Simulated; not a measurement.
# C2H7NSi: one molecule under many settings

Aim: run C2H7NSi under a spread of inputs, and see what each costs and gives.

Computed with an electronic-structure code, Gaussian basis. Level: the settings change from run to run.

**1. The relaxed structure**

The geometry comes from an earlier relaxation with PBE0-D4 in a triple-zeta def2 set; it is a stationary point, not always the lowest conformer.

SMILES `C[SiH]1CN1`, 11 atoms, charge 0, spin multiplicity 1.

Atoms are counted from 1 here; the program's logs count them from 0.

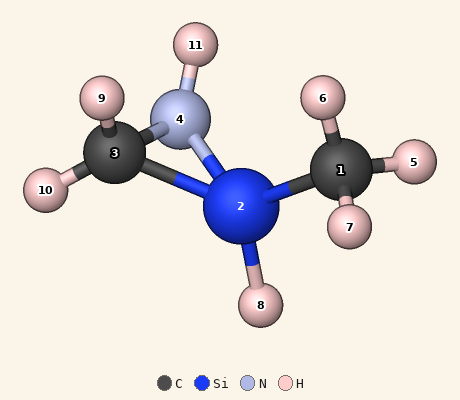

The geometry (carbon dark grey, silicon blue, nitrogen light blue, hydrogen pink); atoms are numbered from 1 in the order of the file.

**2. PBE0/def2-SVP**

This run has D3(BJ) with three-body dispersion, the search for lower states set to full.

Contents of in.yaml:

```yaml
crystal:
  periodic: [false, false, false]
  atoms:
    - {symbol: C, position_ang: [-1.036107, 1.301856, 0.023313]}
    - {symbol: Si, position_ang: [0.162001, 0.063827, -0.677748]}
    - {symbol: C, position_ang: [1.268491, -0.872368, 0.436584]}
    - {symbol: N, position_ang: [0.134896, -1.596138, -0.226086]}
    - {symbol: H, position_ang: [-1.988438, 1.272064, -0.512196]}
    - {symbol: H, position_ang: [-1.226722, 1.096969, 1.078725]}
    - {symbol: H, position_ang: [-0.638000, 2.316287, -0.063775]}
    - {symbol: H, position_ang: [0.496059, 0.326955, -2.096489]}
    - {symbol: H, position_ang: [1.173228, -0.684381, 1.506536]}
    - {symbol: H, position_ang: [2.252699, -1.244971, 0.163520]}
    - {symbol: H, position_ang: [-0.532707, -2.037098, 0.388116]}
basis:
  gaussian: {orbitals: def2-SVP}
hamiltonian: {xc: {name: PBE0}, dispersion: d3bjatm}
scf: {lower_state_search: full}
output: {forces: true}
```

On the command line:

```
$ dft run in.yaml --threads 2 --pin off --events-out ev --progress --plain --max-ram 4352MiB
```

Log:

```text
Functional definition: PBE0
  name "PBE0"
  cite "Adamo & Barone, J. Chem. Phys. 110, 6158 (1999) doi:10.1063/1.478522"
  cite "Perdew, Burke & Ernzerhof, Phys. Rev. Lett. 77, 3865 (1996) doi:10.1103/PhysRevLett.77.3865"
  parent pbe
  parameter a = 0.25
  parameter kappa = 0.804
  parameter beta = 0.06672455060314922
  exchange = (1 - a)*pbe_x(kappa = kappa, mu = beta*pi^2/3) + a*exact_x
  correlation = pbe_c(beta = beta)
967 factors; integrals over basis functions are off by at most 1.4e-3 eV
mean field evaluation 1: about -11532.9857 eV, gradient 6.2e1 eV
mean field evaluation 2: about -11533.1606 eV, gradient 6.2e1 eV
mean field evaluation 4: about -11541.6772 eV, gradient 1.3e1 eV
mean field evaluation 8: about -11542.0741 eV, gradient 7.0e-1 eV
mean field evaluation 16: about -11542.0755 eV, gradient 8.5e-5 eV
mean field -11542.07549329 eV, -424.1634508788 hartree, gradient 8.5e-5 eV, S^2 0.000000; 0 other end points of the search recorded, 0 dependent functions left out
the calculation of the forces begins
reference -11542.07552051 eV, -424.1634518791 hartree; 20, 20 occupied and 75, 75 virtual orbitals, 967 factors
Total energy: -11542.25687531 eV, -424.1701165449 hartree
Atom 0 at    -1.036107     1.301856     0.023313 Å, force     0.124592    -0.097880    -0.033758 eV/Å
Atom 1 at     0.162001     0.063827    -0.677748 Å, force    -0.105951     0.370489    -0.335124 eV/Å
Atom 2 at     1.268491    -0.872368     0.436584 Å, force    -0.329723    -0.252091    -0.191754 eV/Å
Atom 3 at     0.134896    -1.596138    -0.226086 Å, force     0.330341    -0.081843     0.110169 eV/Å
Atom 4 at    -1.988438     1.272064    -0.512196 Å, force    -0.249961    -0.008487    -0.139075 eV/Å
Atom 5 at    -1.226722     1.096969     1.078725 Å, force    -0.058570    -0.051493     0.280671 eV/Å
Atom 6 at    -0.638000     2.316287    -0.063775 Å, force     0.096704     0.269657    -0.018262 eV/Å
Atom 7 at     0.496059     0.326955    -2.096489 Å, force     0.034134     0.043819    -0.104042 eV/Å
Atom 8 at     1.173228    -0.684381     1.506536 Å, force    -0.005337     0.075715     0.356744 eV/Å
Atom 9 at     2.252699    -1.244971     0.163520 Å, force     0.371514    -0.092922    -0.074748 eV/Å
Atom 10 at    -0.532707    -2.037098     0.388116 Å, force    -0.207744    -0.174965     0.149180 eV/Å
Dipole moment:    -0.233328     0.279106     0.232837 e Å
```

Run time: 1.8 s. Hardware: 2 threads of Arm Neoverse V2, shared host.

Largest force 0.511 eV/Å, dipole 2.07 D.

**3. rPW86-PBE/x2c-TZVPPall**

Options: a grid of angular degree 47.

Edit in.yaml of step 2 so:

```diff
@@ -15,5 +15,3 @@
 basis:
-  gaussian: {orbitals: def2-SVP}
-hamiltonian: {xc: {name: PBE0}, dispersion: d3bjatm}
-scf: {lower_state_search: full}
-output: {forces: true}
+  gaussian: {orbitals: x2c-TZVPPall, final_grid: {core_spheres: 20, valence_spheres: 16, degree: 47}}
+hamiltonian: {xc: {name: rPW86-PBE}}
```

The command is unchanged.

Log:

```text
Functional definition: rPW86-PBE
  name "rPW86-PBE"
  cite "Murray, Lee & Langreth, J. Chem. Theory Comput. 5, 2754 (2009) doi:10.1021/ct900365q"
  cite "Perdew, Burke & Ernzerhof, Phys. Rev. Lett. 77, 3865 (1996) doi:10.1103/PhysRevLett.77.3865"
  parent pbe
  exchange = rpw86_x
  correlation = pbe_c
1230 factors; their error is unknown
mean field evaluation 1: about -11570.7339 eV, gradient 9.8e1 eV
mean field evaluation 2: about -11501.9940 eV, gradient 1.8e2 eV
mean field evaluation 4: about -11590.7213 eV, gradient 2.2e1 eV
mean field evaluation 8: about -11591.7163 eV, gradient 1.3e-1 eV
mean field evaluation 16: about -11591.6865 eV, gradient 2.2e-4 eV
mean field -11591.68650109 eV, -425.9866217877 hartree, gradient 7.1e-5 eV, S^2 0.000000; 0 other end points of the search recorded, 0 dependent functions left out
reference -11591.68661549 eV, -425.9866259920 hartree; 20, 20 occupied and 213, 213 virtual orbitals, 1230 factors
Total energy: -11591.68661549 eV, -425.9866259920 hartree
Relativity: scalar
```

Run time: 4.8 s. Hardware: 2 threads of Arm Neoverse V2, shared host; peak memory 0.29 GiB.

**4. B97/aug-pcseg-2**

Set apart from the defaults: multiplicity 3.

Edit in.yaml of step 3 so:

```diff
@@ -15,3 +15,4 @@
 basis:
-  gaussian: {orbitals: x2c-TZVPPall, final_grid: {core_spheres: 20, valence_spheres: 16, degree: 47}}
-hamiltonian: {xc: {name: rPW86-PBE}}
+  gaussian: {orbitals: aug-pcseg-2}
+magnetization: {spin_polarized: true, initial_magnetization: 2}
+hamiltonian: {xc: {name: B97}}
```

The command is unchanged.

Log:

```text
Functional definition: B97
  name "B97"
  cite "Becke, J. Chem. Phys. 107, 8554 (1997) doi:10.1063/1.475007"
  parameter cx = 0.1943
  parameter cx0 = 0.8094
  parameter cx1 = 0.5073
  parameter cx2 = 0.7481
  parameter css0 = 0.1737
  parameter css1 = 2.3487
  parameter css2 = -2.4868
  parameter cos0 = 0.9454
  parameter cos1 = 0.7471
  parameter cos2 = -4.5961
  exchange = spin_sum(e_x_unif_s*poly(b97_u_x, cx0, cx1, cx2)) + cx*exact_x
  correlation = spin_sum(e_c_pw_same_spin*poly(b97_u_same, css0, css1, css2))
      + integral(e_c_pw_opposite_spin*poly(b97_u_opposite, cos0, cos1, cos2))
1363 factors; their error is unknown
mean field evaluation 1: about -11536.2619 eV, gradient 5.4e1 eV
mean field evaluation 2: about -11519.6294 eV, gradient 7.5e1 eV
mean field evaluation 4: about -11549.1481 eV, gradient 1.2e1 eV
mean field evaluation 8: about -11549.7725 eV, gradient 3.0e-1 eV
mean field evaluation 16: about -11549.7834 eV, gradient 5.7e-3 eV
mean field evaluation 32: about -11549.7834 eV, gradient 2.2e-5 eV
mean field evaluation 64: about -11549.7711 eV, gradient 6.7e-1 eV
mean field -11549.78341339 eV, -424.4467117176 hartree, gradient 7.2e-6 eV, S^2 2.006880; 10 other end points of the search recorded, 0 dependent functions left out
reference -11549.78351045 eV, -424.4467152846 hartree; 21, 19 occupied and 328, 330 virtual orbitals, 1363 factors
Total energy: -11549.78351045 eV, -424.4467152846 hartree
```

Wall time 3.1 min (2 threads of Arm Neoverse V2, shared host); peak memory 1.5 GiB.

⟨S²⟩ 2.007.

**5. wB97X/pcseg-2**

This run has a grid of angular degree 11.

Edit in.yaml of step 4 so:

```diff
@@ -15,4 +15,4 @@
 basis:
-  gaussian: {orbitals: aug-pcseg-2}
-magnetization: {spin_polarized: true, initial_magnetization: 2}
-hamiltonian: {xc: {name: B97}}
+  gaussian: {orbitals: pcseg-2, final_grid: {core_spheres: 5, valence_spheres: 4, degree: 11}}
+hamiltonian: {xc: {name: wB97X}}
+output: {forces: true}
```

Launched as before.

Log:

```text
Functional definition: wB97X
  name "wB97X"
  cite "Chai & Head-Gordon, J. Chem. Phys. 128, 084106 (2008) doi:10.1063/1.2834918"
  cite "Becke, J. Chem. Phys. 107, 8554 (1997) doi:10.1063/1.475007"
  parameter omega = 0.3/bohr
  parameter cx = 0.157706
  parameter cx1 = 0.726479
  parameter cx2 = 1.04760
  parameter cx3 = -5.70635
  parameter cx4 = 13.2794
  parameter css1 = -4.33879
  parameter css2 = 18.2308
  parameter css3 = -31.7430
  parameter css4 = 17.2901
  parameter cos1 = 2.37031
  parameter cos2 = -11.3995
  parameter cos3 = 6.58405
  parameter cos4 = -3.78132
  # The coefficients of nought are those of the uniform gas.
  exchange = spin_sum(e_x_unif_sr(omega)*poly(b97_u_x, 1 - cx, cx1, cx2, cx3, cx4)) + cx*exact_x_sr(omega)
      + exact_x_lr(omega)
  correlation = spin_sum(e_c_pw_same_spin*poly(b97_u_same, 1, css1, css2, css3, css4))
      + integral(e_c_pw_opposite_spin*poly(b97_u_opposite, 1, cos1, cos2, cos3, cos4))
1094 factors; their error is unknown
300 factors; integrals over basis functions are off by at most 7.5e-6 eV
mean field evaluation 1: about -11548.6172 eV, gradient 5.9e1 eV
mean field evaluation 2: about -11549.9876 eV, gradient 5.3e1 eV
mean field evaluation 4: about -11555.9600 eV, gradient 2.2e0 eV
mean field evaluation 8: about -11556.0210 eV, gradient 1.8e-1 eV
mean field evaluation 16: about -11556.0084 eV, gradient 8.1e-4 eV
mean field -11556.00836166 eV, -424.6754743473 hartree, gradient 7.5e-5 eV, S^2 0.000000; 0 other end points of the search recorded, 0 dependent functions left out
the calculation of the forces begins
reference -11556.00832267 eV, -424.6754729142 hartree; 20, 20 occupied and 202, 202 virtual orbitals, 1094 factors
Total energy: -11556.00832267 eV, -424.6754729142 hartree
Atom 0 at    -1.036107     1.301856     0.023313 Å, force    -0.102168     0.023530     0.013230 eV/Å
Atom 1 at     0.162001     0.063827    -0.677748 Å, force     0.125488    -0.168209     0.031082 eV/Å
Atom 2 at     1.268491    -0.872368     0.436584 Å, force     0.014754     0.175394    -0.087096 eV/Å
Atom 3 at     0.134896    -1.596138    -0.226086 Å, force    -0.196577     0.096617     0.129121 eV/Å
Atom 4 at    -1.988438     1.272064    -0.512196 Å, force     0.106168     0.037273     0.032495 eV/Å
Atom 5 at    -1.226722     1.096969     1.078725 Å, force    -0.027366     0.017270    -0.066115 eV/Å
Atom 6 at    -0.638000     2.316287    -0.063775 Å, force     0.010560    -0.124589    -0.008066 eV/Å
Atom 7 at     0.496059     0.326955    -2.096489 Å, force    -0.013914    -0.002372     0.091098 eV/Å
Atom 8 at     1.173228    -0.684381     1.506536 Å, force     0.055632    -0.052051    -0.047755 eV/Å
Atom 9 at     2.252699    -1.244971     0.163520 Å, force    -0.061734     0.018181     0.021696 eV/Å
Atom 10 at    -0.532707    -2.037098     0.388116 Å, force     0.089157    -0.021045    -0.109690 eV/Å
Dipole moment:    -0.230516     0.327518     0.216944 e Å
```

Run time: 4.3 s. Hardware: 2 threads of Arm Neoverse V2, shared host; peak memory 0.56 GiB.

Largest force 0.254 eV/Å, dipole 2.19 D.

**6. PBE/x2c-TZVPPall**

Set apart from the defaults: the search for lower states set to light.

Edit in.yaml of step 5 so:

```diff
@@ -15,4 +15,5 @@
 basis:
-  gaussian: {orbitals: pcseg-2, final_grid: {core_spheres: 5, valence_spheres: 4, degree: 11}}
-hamiltonian: {xc: {name: wB97X}}
+  gaussian: {orbitals: x2c-TZVPPall}
+hamiltonian: {xc: {name: PBE}}
+scf: {lower_state_search: light}
 output: {forces: true}
```

Launched as before.

Log:

```text
Functional definition: PBE
  name "PBE"
  cite "Perdew, Burke & Ernzerhof, Phys. Rev. Lett. 77, 3865 (1996) doi:10.1103/PhysRevLett.77.3865"
  parent pbe
  parameter kappa = 0.804
  parameter beta = 0.06672455060314922
  exchange = pbe_x(kappa = kappa, mu = beta*pi^2/3)
  correlation = pbe_c(beta = beta)
1230 factors; their error is unknown
mean field evaluation 1: about -11546.9761 eV, gradient 9.3e1 eV
mean field evaluation 2: about -11485.2379 eV, gradient 1.7e2 eV
mean field evaluation 4: about -11565.3595 eV, gradient 2.0e1 eV
mean field evaluation 8: about -11566.1941 eV, gradient 1.2e-1 eV
mean field evaluation 16: about -11566.1648 eV, gradient 8.3e-3 eV
mean field -11566.16476353 eV, -425.0487152318 hartree, gradient 1.1e-5 eV, S^2 0.000000; 0 other end points of the search recorded, 0 dependent functions left out
the calculation of the forces begins
reference -11566.16480619 eV, -425.0487167996 hartree; 20, 20 occupied and 213, 213 virtual orbitals, 1230 factors
Total energy: -11566.16480619 eV, -425.0487167996 hartree
Relativity: scalar
Atom 0 at    -1.036107     1.301856     0.023313 Å, force     0.013108     0.010816    -0.006082 eV/Å
Atom 1 at     0.162001     0.063827    -0.677748 Å, force    -0.068765     0.363548    -0.190524 eV/Å
Atom 2 at     1.268491    -0.872368     0.436584 Å, force     0.167803    -0.008857     0.155299 eV/Å
Atom 3 at     0.134896    -1.596138    -0.226086 Å, force     0.037920    -0.398951    -0.268863 eV/Å
Atom 4 at    -1.988438     1.272064    -0.512196 Å, force    -0.182602     0.002455    -0.093860 eV/Å
Atom 5 at    -1.226722     1.096969     1.078725 Å, force    -0.042769    -0.029292     0.199540 eV/Å
Atom 6 at    -0.638000     2.316287    -0.063775 Å, force     0.060474     0.202812    -0.011795 eV/Å
Atom 7 at     0.496059     0.326955    -2.096489 Å, force     0.034139     0.013468    -0.161466 eV/Å
Atom 8 at     1.173228    -0.684381     1.506536 Å, force     0.005513     0.058131     0.226187 eV/Å
Atom 9 at     2.252699    -1.244971     0.163520 Å, force     0.222040    -0.062026    -0.056622 eV/Å
Atom 10 at    -0.532707    -2.037098     0.388116 Å, force    -0.246861    -0.152103     0.208186 eV/Å
Dipole moment:    -0.222714     0.258229     0.217502 e Å
```

Wall time 3.4 s (2 threads of Arm Neoverse V2, shared host); peak memory 0.27 GiB.

Largest force 0.483 eV/Å, dipole 1.94 D.

**7. PBE-QIDH/6-31G***

This run has density fitting with def2-universal-jkfit, finite nuclei.

Edit in.yaml of step 6 so:

```diff
@@ -15,5 +15,4 @@
 basis:
-  gaussian: {orbitals: x2c-TZVPPall}
-hamiltonian: {xc: {name: PBE}}
-scf: {lower_state_search: light}
+  gaussian: {orbitals: "6-31G*", fitting: {mean_field: def2-universal-jkfit}, nuclear_model: gaussian}
+hamiltonian: {xc: {name: PBE-QIDH}}
 output: {forces: true}
```

Launched as before.

Log:

```text
Functional definition: PBE-QIDH
  name "PBE-QIDH"
  cite "Brémond, Sancho-García, Pérez-Jiménez & Adamo, J. Chem. Phys. 141, 031101 (2014) doi:10.1063/1.4890314"
  cite "Perdew, Burke & Ernzerhof, Phys. Rev. Lett. 77, 3865 (1996) doi:10.1103/PhysRevLett.77.3865"
  parameter a = 3^(-1/3)
  parameter c = 1/3
  exchange = (1 - a)*pbe_x + a*exact_x
  correlation = (1 - c)*pbe_c + c*(mp2_os + mp2_ss)
481 factors; integrals over basis functions are off by at most 7.2e-2 eV
mean field evaluation 1: about -11533.1451 eV, gradient 4.1e1 eV
mean field evaluation 2: about -11533.1444 eV, gradient 4.1e1 eV
mean field evaluation 4: about -11536.8877 eV, gradient 3.9e0 eV
mean field evaluation 8: about -11536.9232 eV, gradient 4.8e-2 eV
mean field evaluation 16: about -11536.9232 eV, gradient 3.5e-6 eV
mean field -11536.92323775 eV, -423.9741089798 hartree, gradient 3.5e-6 eV, S^2 0.000000; 0 other end points of the search recorded, 0 dependent functions left out
8 core orbitals not correlated: weight in the atoms' cores, before any rotation towards them, 1.000 or more for the frozen orbitals, at most 0.000 for the correlated occupied ones
reference -11536.92324630 eV, -423.9741092943 hartree; 12, 12 occupied and 58, 58 virtual orbitals, 481 factors
second order -15.68073568 eV of doubles, -0.00000000 eV of singles
the calculation of the forces begins
Total energy: -11542.15015820 eV, -424.1661947635 hartree
Atom 0 at    -1.036107     1.301856     0.023313 Å, force    -0.073109     0.118392     0.042601 eV/Å
Atom 1 at     0.162001     0.063827    -0.677748 Å, force     0.005075     0.161190    -0.329510 eV/Å
Atom 2 at     1.268491    -0.872368     0.436584 Å, force     0.027723    -0.086936     0.066166 eV/Å
Atom 3 at     0.134896    -1.596138    -0.226086 Å, force     0.120507    -0.149842     0.123910 eV/Å
Atom 4 at    -1.988438     1.272064    -0.512196 Å, force     0.066189     0.015669     0.069203 eV/Å
Atom 5 at    -1.226722     1.096969     1.078725 Å, force    -0.004649     0.039387    -0.074218 eV/Å
Atom 6 at    -0.638000     2.316287    -0.063775 Å, force    -0.056399    -0.067411     0.029209 eV/Å
Atom 7 at     0.496059     0.326955    -2.096489 Å, force    -0.013939     0.002004     0.090630 eV/Å
Atom 8 at     1.173228    -0.684381     1.506536 Å, force     0.008633    -0.036145    -0.052788 eV/Å
Atom 9 at     2.252699    -1.244971     0.163520 Å, force    -0.091978     0.008499     0.026496 eV/Å
Atom 10 at    -0.532707    -2.037098     0.388116 Å, force     0.011947    -0.004807     0.008301 eV/Å
Dipole moment:    -0.232481     0.302887     0.258282 e Å
```

Wall time 3.1 s (2 threads of Arm Neoverse V2, shared host).

Largest force 0.367 eV/Å, dipole 2.21 D.

**8. wB97/6-31++G****

This run has charge +1, multiplicity 2, restricted open-shell orbitals, density fitting with def2-universal-jkfit.

Edit in.yaml of step 7 so:

```diff
@@ -15,4 +15,5 @@
 basis:
-  gaussian: {orbitals: "6-31G*", fitting: {mean_field: def2-universal-jkfit}, nuclear_model: gaussian}
-hamiltonian: {xc: {name: PBE-QIDH}}
-output: {forces: true}
+  gaussian: {orbitals: "6-31++G**", fitting: {mean_field: def2-universal-jkfit}}
+total_charge: 1
+magnetization: {spin_polarized: false, initial_magnetization: 1}
+hamiltonian: {xc: {name: wB97}}
```

The command is unchanged.

Log:

```text
Functional definition: wB97
  name "wB97"
  cite "Chai & Head-Gordon, J. Chem. Phys. 128, 084106 (2008) doi:10.1063/1.2834918"
  cite "Becke, J. Chem. Phys. 107, 8554 (1997) doi:10.1063/1.475007"
  parameter omega = 0.4/bohr
  parameter cx1 = 1.13116
  parameter cx2 = -2.74915
  parameter cx3 = 12.0900
  parameter cx4 = -5.71642
  parameter css1 = -2.55352
  parameter css2 = 11.8926
  parameter css3 = -26.9452
  parameter css4 = 17.0927
  parameter cos1 = 3.99051
  parameter cos2 = -17.0066
  parameter cos3 = 1.07292
  parameter cos4 = 8.88211
  # The coefficients of nought are those of the uniform gas.
  exchange = spin_sum(e_x_unif_sr(omega)*poly(b97_u_x, 1, cx1, cx2, cx3, cx4)) + exact_x_lr(omega)
  correlation = spin_sum(e_c_pw_same_spin*poly(b97_u_same, 1, css1, css2, css3, css4))
      + integral(e_c_pw_opposite_spin*poly(b97_u_opposite, 1, cos1, cos2, cos3, cos4))
481 factors; integrals over basis functions are off by at most 3.3e-1 eV
481 factors; integrals over basis functions are off by at most 2.1e-4 eV
mean field evaluation 1: about -11535.0490 eV, gradient 6.5e1 eV
mean field evaluation 2: about -11535.0523 eV, gradient 6.5e1 eV
mean field evaluation 4: about -11544.6665 eV, gradient 1.4e1 eV
mean field evaluation 8: about -11545.2367 eV, gradient 6.3e-1 eV
mean field evaluation 16: about -11545.2424 eV, gradient 7.2e-4 eV
mean field -11545.24243390 eV, -424.2798337994 hartree, gradient 4.1e-5 eV, S^2 0.750000; 2 other end points of the search recorded, 0 dependent functions left out
reference -11545.24241237 eV, -424.2798330083 hartree; 20, 19 occupied and 102, 103 virtual orbitals, 481 factors
Total energy: -11545.24241237 eV, -424.2798330083 hartree
```

Run time: 9 s. Hardware: 2 threads of Arm Neoverse V2, shared host; peak memory 0.33 GiB.

(Part 1 of 2 ends here.)
